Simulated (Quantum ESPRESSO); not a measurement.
# Band structures of WS₂ and WSe₂

WS₂ and WSe₂ in single layers of one structure, both calculated in Quantum ESPRESSO with the PBE functional. They differ in one element alone, S and Se, which stand in one column of the periodic table. Each panel has its zero at its own valence-band top.

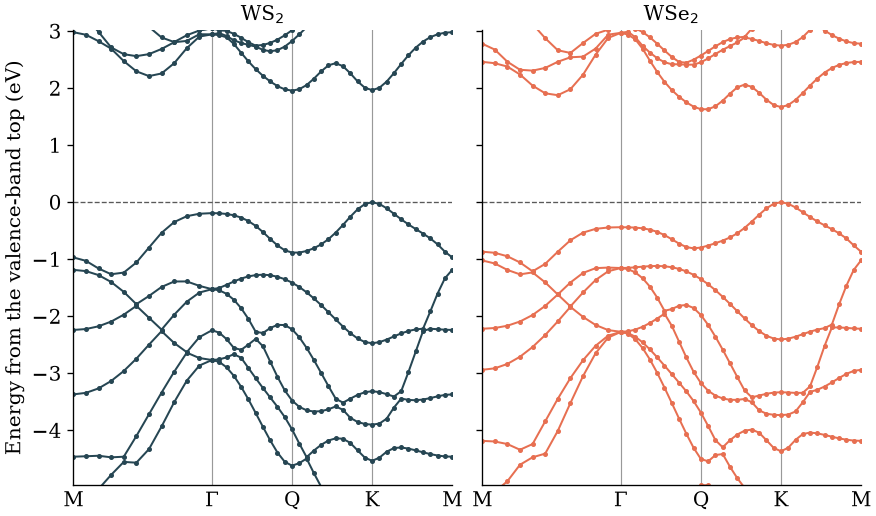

```
compound  a (Å)  gap on the path (eV)           kind  valence top  conduction bottom
     WS₂   3.15                  1.96  nearly direct            K                  Q
    WSe₂   3.29                  1.63       indirect            K                  Q
```

From WS₂ to WSe₂ the gap falls, from 1.96 to 1.63 eV. WS₂ is nearly direct and WSe₂ is indirect. Spin–orbit coupling is left out, which matters most for the heaviest of them.

Measured cost of this study's runs, whether or not they are used above (Quantum ESPRESSO's pw.x, PBE, 3 atoms, cutoff 544.2 eV), on shared hosts:

| run | formula | k-mesh | hardware | wall time |
| --- | --- | --- | --- | --- |
| SCF | WS2 | 12×12×1 | 4 MPI ranks of AMD EPYC 9R45 (Zen 5) | 11 s |
| bands at fixed density | WS2 | – | 4 MPI ranks of AMD EPYC 9R45 (Zen 5) | 7.8 s |
| SCF | WSe2 | 12×12×1 | 4 MPI ranks of Arm Neoverse V2 | 17 s |
| bands at fixed density | WSe2 | – | 4 MPI ranks of Arm Neoverse V2 | 19 s |

Each time is that of one step. Some steps read the files of earlier runs, which need not all be listed here.

[This study's Quantum ESPRESSO runs used version 7.5.]
